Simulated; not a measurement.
# TiS (model structure): what the settings do to the optical spectrum

How far do the settings move the optical read-outs of TiS (model structure)? The structure is a model built here, which may or may not match a known phase.

Main program and level: unnamed code; DFT, PBE, plane-wave PAW, default files, scalar-relativistic, independent-particle optical response without local fields.

**1. Set-up**

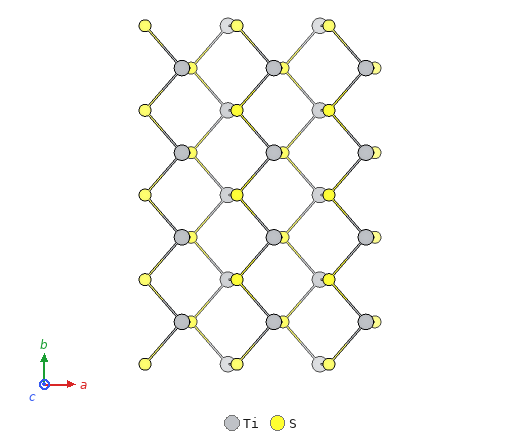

The starting structure, seen from above (titanium light grey, sulfur yellow). 2×3×1 cells are drawn. Some periodic images of atoms are drawn too.

The cell holds 4 atoms: 2 Ti and 2 S. Its edges and angles: a = 4.670 Å, b = 4.296 Å, c = 30.104 Å, α = 90.0°, β = 90.0°, γ = 90.0°. All Sn replaced by Ti in a single layer of SnS. Vacuum lies along c. The height across the vacuum is the one that the program set for its solve, not the one typed.

**2. Relaxation**

The structure was built or cut out here, so it is relaxed before any spectrum is computed.

This step: DFT, PBE, plane-wave PAW, default files, scalar-relativistic, relaxation.

input.yaml

```yaml
crystal:
  lattice:
    - [4.66970738, 0.0, 0.0]
    - [0.0, 4.2958291, 0.0]
    - [0.0, 0.0, 18.92544]
  atoms:
    - { symbol: Ti, position: [0.0, 0.0, 0.58327526] }
    - { symbol: Ti, position: [0.5, 0.5, 0.41672474] }
    - { symbol: S, position: [0.0991, 0.0, 0.43572629] }
    - { symbol: S, position: [0.5991, 0.5, 0.56427371] }
  periodic: [true, true, false]
kpoints:
  mp_grid: { grid: [6, 6, 1] }
scf:
  occupations: { method: fermi_dirac, width: 0.05 }
hamiltonian:
  xc: pbe
  pseudopotentials: { kind: paw }
output:
  forces: true
  stress: true
relax:
  f_tol: 0.02
  max_steps: 50
  cell: {}
```

Launch:

```sh
> dft run input.yaml --threads 4 --pin off --max-ram 8192MiB --backend cpu --events-out ev --progress --plain --runs-dir out
```

Numbers of over 12 decimals in the logs are rounded to 6 here.

What it wrote:

```text
[...]
F+E_penalty+E_count = -6808.70395053 eV   max|allowed force component| = 1.510e-3 eV/Å   (the final SCF, on the basis selected at the relaxed cell)
  cell:  # Å, volume = 328.1670 Å³
    - [3.301736, 0.0, 0.0]
    - [0.0, 3.301620, 0.0]
    - [0.0, 0.0, 30.104084]
  atoms:
    - { symbol: Ti, position: [0.049549, 0, 0.342417] }
    - { symbol: Ti, position: [0.549549, 0.500000, 0.286250] }
    - { symbol: S, position: [0.049551, 0, 0.258596] }
    - { symbol: S, position: [0.549551, 0.500000, 0.370071] }
[key lines of the parts left out:]
SCF converged after 8 iterations
Free energy (F): -6808.703951 eV
Fermi energy:    -3.937567 eV
P = ½ c Tr σ = 0.0066 N/m
```

Elapsed: 85 s, on 4 threads of Arm Neoverse V2, shared host; peak memory 0.9 GiB; 5.4 min of CPU time.

With the open boundary the program solves in a cell lengthened to 30.1 Å along the normal; volumes below are of that cell.

Relaxation path:

```csv
step,energy less that of the first step (eV),largest force component (eV/Å),volume (Å³)
1,0.0000,2.5761,603.90
2,-1.5171,2.3752,586.08
3,-2.8847,1.7469,568.91
4,-3.9633,1.0779,547.12
5,-4.6862,0.7560,527.14
6,-5.1426,0.3417,506.96
7,-5.4554,0.1575,475.31
8,-5.5734,0.2942,442.23
9,-5.6785,0.3742,421.79
10,-6.2065,1.2635,392.35
11,-7.1767,1.1518,367.19
12,-7.9265,0.8387,334.10
13,-8.1384,0.0908,335.11
14,-8.1547,0.1233,330.49
15,-8.1611,0.0661,328.99
16,-8.1604,0.1341,327.41
17,-8.1621,0.0432,328.66
18,-8.1623,0.0016,328.17
19*,-8.1589,0.0015,328.17
```

Relaxation steps marked * repeat the geometry before them on a plane-wave basis chosen anew for their cell, so energy and pressure can jump there. Relaxation step 16 was tried and not accepted.

Forces are held to the 4 operations that the run works with; a distortion that breaks them can't arise in this run.

```csv
cell as run,before,after,change
a (Å),4.670,3.302,-29.3 %
b (Å),4.296,3.302,-23.1 %
```

The atoms that moved most (Å, along periodic axes as changes of fractional coordinates times the final cell, across vacuum about the mean position):

```csv
atom,dx,dy,dz,length
Ti1,0.164,0.000,-0.731,0.749
Ti2,0.164,0.000,0.731,0.749
S4,-0.164,0.000,0.462,0.490
S3,-0.164,0.000,-0.462,0.490
```

The relaxed structure:

```cif
data_structure
_symmetry_space_group_name_H-M 'P 1'
_symmetry_Int_Tables_number 1
_cell_length_a 3.3017
_cell_length_b 3.3016
_cell_length_c 30.1041
_cell_angle_alpha 90.000
_cell_angle_beta 90.000
_cell_angle_gamma 90.000
_cell_volume 328.17
loop_
_atom_site_label
_atom_site_type_symbol
_atom_site_fract_x
_atom_site_fract_y
_atom_site_fract_z
_atom_site_occupancy
Ti1 Ti 0.04955 0.00000 0.34242 1
Ti2 Ti 0.54955 0.50000 0.28625 1
S3 S 0.04955 0.00000 0.25860 1
S4 S 0.54955 0.50000 0.37007 1
```

The relaxation ends with a largest force component of 0.0015 eV/Å.

**3. Spectrum**

With the density converged, the vertical transitions are summed over the zone.

This step: DFT, PBE, plane-wave PAW, default files, scalar-relativistic, independent-particle optical response without local fields.

input.yaml

```yaml
crystal:
  lattice:
    - [3.3017362662, 0.0, 0.0]
    - [0.0, 3.3016203402, 0.0]
    - [0.0, 0.0, 18.36]
  atoms:
    - { symbol: Ti, position: [0.0495492665, 0.0, 0.546047642] }
    - { symbol: Ti, position: [0.5495492665, 0.5, 0.453952358] }
    - { symbol: S, position: [0.0495507335, 0.0, 0.4086092714] }
    - { symbol: S, position: [0.5495507335, 0.5, 0.5913907286] }
kpoints:
  mp_grid: { grid: [11, 11, 1] }
scf:
  occupations: { method: fermi_dirac, width: 0.1 }
hamiltonian:
  xc: pbe
  pseudopotentials: { kind: paw }
output:
  optics:
    e_range: [0, 20]
    de: 0.05
    sigma: 0.1
    drude_damping: 0.1
    nscf_kmesh: { grid: [20, 20, 1] }
    bands: { spectra_wanted_up_to: 20 }
```

What it wrote:

```text
[...]
Crystal: 4 atoms, lattice volume = 200.144 Å³
Basis set: ecut = 420 eV, 3949 PW (Γ)
Bands: 22, of which v1, the nominal top of the filled ones, is band 18 counted from 1 (17 counted from 0)
[...]
k-points: 36 of 121
[...]
SCF 1 converged in 10 iterations: F = -6808.762781 eV  dr2 = 6.80e-13
[...]
SCF converged after 10 iterations
Free energy (F): -6808.762781 eV
[...]
Fermi energy:    1.388084 eV
[...]
(head of the table of spectra)
# intraband_term = drude
# n_periodic_directions = 2
# eps1_interband_at_0(xx yy zz xy xz yz) = 21.628090 21.603464 5.281784 0.000000 0.000000 0.000000
# eps1_interband_at_0_completed(xx yy zz) = 21.638089 21.613464 5.291950
# k_sum = mesh_cells
# eps2_relative_error = 0.0024
# drude_weight_relative_error = 0.0025
# eps1_interband_at_0_relative_error = 0.0248
# f_sum_interband_n_eff(xx yy zz) = 23.739529 23.739501 25.073591
# f_sum_interband_n_eff_momentum_only(xx yy zz) = 23.058602 23.058612 24.313367
# fermi_ev = 1.384008
# fermi_mp_grid = 20 20 1
# fermi_mp_shift = 0 0 0
# occupation_method = fermi_dirac
# smearing_width_ev = 1e-1
# drude_damping_ev = 1e-1
# drude_plasma_energy_squared_ev2(xx yy zz xy xz yz) = 9.529019 9.528921 0.000000 0.000000 0.000000 0.000000
# drude_plasma_energy_ev(xx yy zz) = 3.086911 3.086895 0.000000
# f_sum_intraband_n_eff(xx yy zz) = 1.383171 1.383156 0.000000
# f_sum_n_eff(xx yy zz) = 25.122700 25.122657 25.073591 of n_electrons = 36.000000
```

Wall time 82 s (4 threads); peak memory 2.6 GiB.

This step gave:

| Item | Value |
| --- | --- |
| strongest absorbance peak | 5.519 eV |
| peak absorbance | 18.30 % |
| bands summed | 105 |
| spectra valid up to | 28.42 eV |
| program's estimate of the k-sum error in Im epsilon | 0.24 % |
| electrons in the f-sum | 25.12 |

The absorbance of the free sheet, E ∥ x or y has structure finer than the step of the table below, so its rows give means over 1 eV, whole bins alone (the curve runs from 0.3 to 20 eV). Peaks (eV: height): 1.4: 13.6, 5.5: 18.2, 7.0: 14.2, 8.4: 12.4, 10.8: 14.3, 13.8: 8.70, 15.4: 6.85.

The absorbance of the free sheet, E ∥ x or y by photon energy; means over each step:

```csv
photon energy (eV),"absorbance of the free sheet, E ∥ x or y (%)"
1,5.82
2,6.61
3,5.08
4,7.65
5,12.6
6,13.4
7,10.9
8,9.38
9,9.00
10,11.7
11,12.7
12,9.91
13,7.34
14,6.94
15,5.30
16,3.45
17,3.22
18,1.67
19,1.42
```

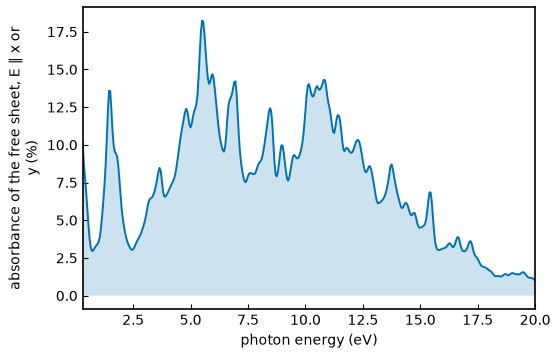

Absorbance of the free sheet, E ∥ x or y against photon energy.

**4. Line width, 0.3 eV**

Only the lines' width or shape changes, not the transitions.

input.yaml: that of step 3 with these lines changed.

```diff
@@ -21,3 +21,3 @@
     de: 0.05
-    sigma: 0.1
+    sigma: 0.3
     drude_damping: 0.1
```

What it wrote:

```text
[...]
Crystal: 4 atoms, lattice volume = 200.144 Å³
Basis set: ecut = 420 eV, 3949 PW (Γ)
Bands: 22, of which v1, the nominal top of the filled ones, is band 18 counted from 1 (17 counted from 0)
[...]
k-points: 36 of 121
[...]
SCF 1 converged in 10 iterations: F = -6808.762781 eV  dr2 = 6.80e-13
[...]
SCF converged after 10 iterations
Free energy (F): -6808.762781 eV
[...]
Fermi energy:    1.388084 eV
[...]
(head of the table of spectra)
# intraband_term = drude
# n_periodic_directions = 2
[...]
# eps1_interband_at_0_completed(xx yy zz) = 15.656838 15.644723 5.344668
# k_sum = mesh_cells
# eps2_relative_error = 0.0006
# drude_weight_relative_error = 0.0026
# eps1_interband_at_0_relative_error = 0.0200
# f_sum_interband_n_eff(xx yy zz) = 23.814109 23.814111 25.157169
# f_sum_interband_n_eff_momentum_only(xx yy zz) = 23.106363 23.106368 24.368986
# fermi_ev = 1.384023
# fermi_mp_grid = 20 20 1
# fermi_mp_shift = 0 0 0
# occupation_method = fermi_dirac
# smearing_width_ev = 1e-1
# drude_damping_ev = 1e-1
[...]
# drude_plasma_energy_ev(xx yy zz) = 3.086931 3.086925 0.000000
# f_sum_intraband_n_eff(xx yy zz) = 1.383189 1.383183 0.000000
# f_sum_n_eff(xx yy zz) = 25.197298 25.197294 25.157169 of n_electrons = 36.000000
```

The job ended after 81 s (4 threads; peak memory 2.6 GiB).

Read-outs, printed or worked out from the files:

```
strongest absorbance peak                           : 5.576 eV
peak absorbance                                     : 15.91 %
bands summed                                        : 109
spectra valid up to                                 : 28.81 eV
program's estimate of the k-sum error in Im epsilon : 0.06 %
electrons in the f-sum                              : 25.20
```

The absorbance of the free sheet has structure finer than the step of the table below, so its rows give means over 1 eV, whole bins alone (the curve runs from 0.3 to 20 eV). Peaks (eV: height): base run 1.4: 13.6, 5.5: 18.2, 7.0: 14.2, 8.4: 12.4, 10.8: 14.3, 13.8: 8.70, 15.4: 6.85; line width, 0.3 eV 1.6: 10.6, 5.6: 15.9, 8.4: 10.7, 10.7: 13.7.

The runs together. Absorbance of the free sheet against photon energy; means over each step:

```csv
photon energy (eV),base run (%),"line width, 0.3 eV (%)"
1,5.82,5.88
2,6.61,6.89
3,5.08,5.13
4,7.65,7.76
5,12.6,12.5
6,13.4,13.5
7,10.9,10.9
8,9.38,9.26
9,9.00,9.19
10,11.7,11.6
11,12.7,12.6
12,9.91,9.92
13,7.34,7.55
14,6.94,6.81
15,5.30,5.21
16,3.45,3.63
17,3.22,3.15
18,1.67,1.73
19,1.42,1.41
```

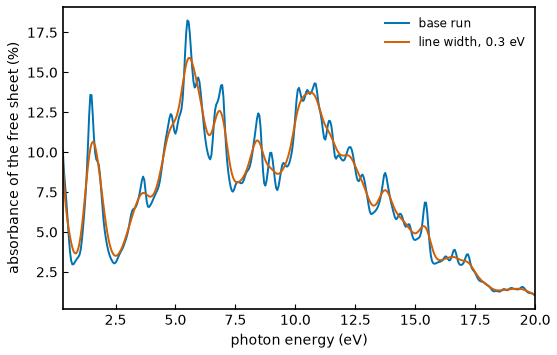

Absorbance of the free sheet, plotted against photon energy.

The strongest peak goes from 5.52 to 5.58 eV, at about the same cost.

**5. Another setting tried**

In this try the input is made faulty on purpose, to show what that does.

input.yaml: that of step 4 with these lines changed.

```diff
@@ -14,2 +14,3 @@
   occupations: { method: fermi_dirac, width: 0.1 }
+  max_iter: 60
 hamiltonian:
@@ -21,5 +22,6 @@
     de: 0.05
-    sigma: 0.3
+    sigma: 0.02
     drude_damping: 0.1
-    nscf_kmesh: { grid: [20, 20, 1] }
+    nscf_kmesh: { grid: [7, 7, 1] }
     bands: { spectra_wanted_up_to: 20 }
+    kdotp_interpolation: "off"
```

What it wrote:

```text
Warning: the atoms were moved onto the symmetric positions of the space group found under crystal.symmetry.tolerance 1.0e-5 (fractional; no operation is sought that the atoms, as they stand in a round, miss by more than twice it, and no atom is moved by as much as it), and the run uses the moved positions. Before a round's move an operation carried an atom to 4.84e-6 Å from where it should land, the largest such dist [...]
Warning: 8 symmetry operations that the atoms keep within the bar at which the run's group was sought (crystal.symmetry.tolerance 1.0e-5, or twice it) were not taken beside the 8 unitary ones that the detection took (of a slab, those that keep its plane). If the more symmetric cell is meant, write the vectors of crystal.lattice to more decimals, or, with the positions in fractional coordinates, give it by lengths and [...]
[...]
Crystal: 4 atoms, lattice volume = 200.144 Å³
Basis set: ecut = 420 eV, 3949 PW (Γ)
Bands: 22, of which v1, the nominal top of the filled ones, is band 18 counted from 1 (17 counted from 0)
Symmetry: 8 space group operations
[...]
k-points: 36 of 121
[...]
SCF iter   1: F=—  HF=-6808.761752 eV  |F-HF|=—  |Δ(HF+E_count)|=         —  Δρ=3.84e-3  dr2=2.74e-2  ethr=1.77e-3  ⟨swp⟩=6.8  Hψ=4147  notcnv=0
[...]
SCF iter  10: F=-6808.762781 eV  HF=-6808.762781 eV  |F-HF|=9.09e-12  |Δ(HF+E_count)|=  4.18e-11  Δρ=2.13e-8  dr2=6.80e-13  ethr=1.00e-12  ⟨swp⟩=3.6  Hψ=2119  notcnv=0
SCF 1 converged in 10 iterations: F = -6808.762781 eV  dr2 = 6.80e-13
[...]
NSCF: frozen V_eff on 16 k-points
WARN: output.optics: on 10 of the rows wanted, those up to 20.000 eV, the energy-loss function is not bounded in the bands left out, and is left empty along some axis. In full: what the bands over the 104 summed would add to eps1, eps2 and the energy-loss function is held between a lower and an upper bound (14 Lanczos steps). eps1, eps2 and their loss function (loss_summed_bands) are given on every row as the summed  [...]
SCF converged after 10 iterations
Free energy (F): -6808.762781 eV
[...]
Internal energy: -6808.661188 eV  (E = F + TS)
E sigma→0 (E₀):  -6808.711985 eV
Entropy (-TS):   -0.101593 eV (-25.398 meV/atom)
Fermi energy:    1.388084 eV
[...]
--- Band table (eV; the first three rows and the last of 36) ---
  k-point 0: bands = [... 14 lower, -1.3276, -1.2314, -1.2310, 0.7013, 1.3567, 1.4601, 1.4603, 2.6149]
  k-point 1: bands = [... 14 lower, -1.7793, -1.3199, -0.6965, 0.9950, 1.2518, 1.4017, 1.5481, 2.5500]
  k-point 2: bands = [... 14 lower, -2.0481, -1.5765, -0.2262, 1.0859, 1.3306, 1.5529, 2.0249, 2.3685]
  k-point 35: bands = [... 14 lower, -2.7216, -2.6383, -0.4121, -0.3972, 2.6422, 2.6576, 3.2969, 3.3000]
```

Run time: 13 s. Hardware: 4 threads; peak memory 0.65 GiB.

In the SCF lines HF is the Harris–Foulkes energy and dr2 the Hartree energy of the density residual, in eV; the loop may stop once dr2 is under the threshold and the program's other checks hold. Hψ counts applications of the Hamiltonian.

The run finished. A setting was moved off its sound value on purpose, so it serves as a test and not as the result.

The fault put into the input: a coarse mesh summed at its points with narrow lines (output.optics.kdotp_interpolation = "off", output.optics.nscf_kmesh.grid = [7, 7, 1] and output.optics.sigma = 0.02).

The base run's input doesn't have this fault.

The absorbance of the free sheet has structure finer than the step of the table below, so its rows give means over 1 eV, whole bins alone (the curve runs from 0.3 to 20 eV). Peaks (eV: height): sound run 1.4: 13.6, 5.5: 18.2, 7.0: 14.2, 8.4: 12.4, 10.8: 14.3, 13.8: 8.70, 15.4: 6.85; this run 1.4: 31.0, 5.4: 36.5, 5.5: 28.1, 7.0: 35.6, 10.2: 30.3, 10.7: 30.8, 12.3: 29.6.

The runs together. The absorbance of the free sheet by photon energy; means over each step:

```csv
photon energy (eV),sound run (%),this run (%)
1,5.82,4.87
2,6.61,6.11
3,5.08,4.92
4,7.65,5.59
5,12.6,12.6
6,13.4,12.1
7,10.9,10.4
8,9.38,7.72
9,9.00,7.38
10,11.7,11.4
11,12.7,13.2
12,9.91,9.87
13,7.34,6.54
14,6.94,6.30
15,5.30,5.30
16,3.45,3.05
17,3.22,3.59
18,1.67,1.49
19,1.42,1.12
```

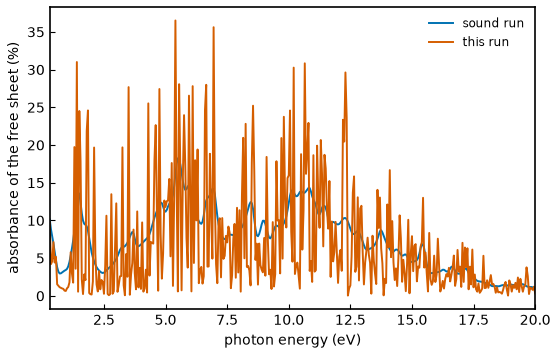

Absorbance of the free sheet, plotted against photon energy.

**6. Cutoff, 300 eV**

The plane-wave cutoff bounds the basis of the wave functions.

input.yaml, the sections that differ from step 5:

```yaml
scf:
  occupations: { method: fermi_dirac, width: 0.1 }
basis:
  ecutwfc: 300
output:
  optics:
    e_range: [0, 20]
    de: 0.05
    sigma: 0.1
    drude_damping: 0.1
    nscf_kmesh: { grid: [20, 20, 1] }
    bands: { spectra_wanted_up_to: 20 }
# crystal, kpoints, hamiltonian: as in step 5
```

What it wrote:

```text
[...]
Warning: basis.ecutwfc = 300 eV is below the records' recommended 420 eV, and the density's cutoff is lower with it unless basis.ecutrho_ratio is high enough to keep the records' density cutoff: compare with a run at a higher cutoff
[...]
Crystal: 4 atoms, lattice volume = 200.144 Å³
Basis set: ecut = 300 eV, 2407 PW (Γ)
Bands: 22, of which v1, the nominal top of the filled ones, is band 18 counted from 1 (17 counted from 0)
[...]
k-points: 36 of 121
[...]
SCF 1 converged in 10 iterations: F = -6808.486512 eV  dr2 = 3.67e-12
[...]
SCF converged after 10 iterations
Free energy (F): -6808.486512 eV
[...]
Fermi energy:    1.380385 eV
[...]
(head of the table of spectra)
# intraband_term = drude
# n_periodic_directions = 2
[...]
# eps1_interband_at_0_completed(xx yy zz) = 21.748520 21.727780 5.302429
# k_sum = mesh_cells
# eps2_relative_error = 0.0023
# drude_weight_relative_error = 0.0021
# eps1_interband_at_0_relative_error = 0.0243
# f_sum_interband_n_eff(xx yy zz) = 23.729762 23.729741 25.053995
# f_sum_interband_n_eff_momentum_only(xx yy zz) = 23.055478 23.055484 24.310836
# fermi_ev = 1.376285
# fermi_mp_grid = 20 20 1
# fermi_mp_shift = 0 0 0
# occupation_method = fermi_dirac
# smearing_width_ev = 1e-1
# drude_damping_ev = 1e-1
[...]
# drude_plasma_energy_ev(xx yy zz) = 3.082733 3.082746 0.000000
# f_sum_intraband_n_eff(xx yy zz) = 1.379429 1.379441 0.000000
# f_sum_n_eff(xx yy zz) = 25.109191 25.109182 25.053995 of n_electrons = 36.000000
```

The job ended after 53 s (4 threads; peak memory 2.8 GiB; 3.4 min of CPU time).

This step gave:

| Item | Value |
| --- | --- |
| strongest absorbance peak | 5.512 eV |
| peak absorbance | 18.25 % |
| bands summed | 105 |
| spectra valid up to | 28.44 eV |
| program's estimate of the k-sum error in Im epsilon | 0.23 % |
| electrons in the f-sum | 25.11 |

The absorbance of the free sheet has structure finer than the step of the table below, so its rows give means over 1 eV, whole bins alone (the curve runs from 0.3 to 20 eV). Peaks (eV: height): base run 1.4: 13.6, 5.5: 18.2, 7.0: 14.2, 8.4: 12.4, 10.8: 14.3, 13.8: 8.70, 15.4: 6.85; cutoff, 300 eV 1.4: 13.6, 5.5: 18.2, 6.9: 14.3, 8.4: 12.2, 8.9: 9.95, 10.8: 14.4, 13.8: 8.55.

The runs together. The absorbance of the free sheet by photon energy; means over each step:

```csv
photon energy (eV),base run (%),"cutoff, 300 eV (%)"
1,5.82,5.88
2,6.61,6.55
3,5.08,5.11
4,7.65,7.67
5,12.6,12.6
6,13.4,13.3
7,10.9,10.9
8,9.38,9.31
9,9.00,8.93
10,11.7,11.6
11,12.7,12.7
12,9.91,9.93
13,7.34,7.37
14,6.94,6.93
15,5.30,5.34
16,3.45,3.44
17,3.22,3.25
18,1.67,1.71
19,1.42,1.44
```

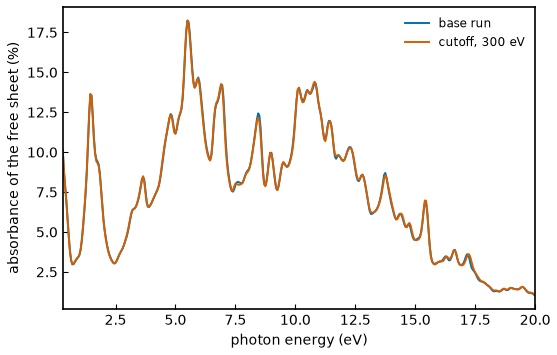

Absorbance of the free sheet, plotted against photon energy.

The strongest peak hardly moves (5.519 to 5.512 eV), in 64 % of the base run's time.

(Part 1 of 2 ends here.)

[Logs are printed without paths, hosts, clocks, repeated set-up lines and the standing remarks that a program may print on its own settings, such as how far it seeks lower states.]

[Hosts, paths, dates, database ids (printed as entryN), source tags and the programs' standing remarks are cut or masked in the printed files.]
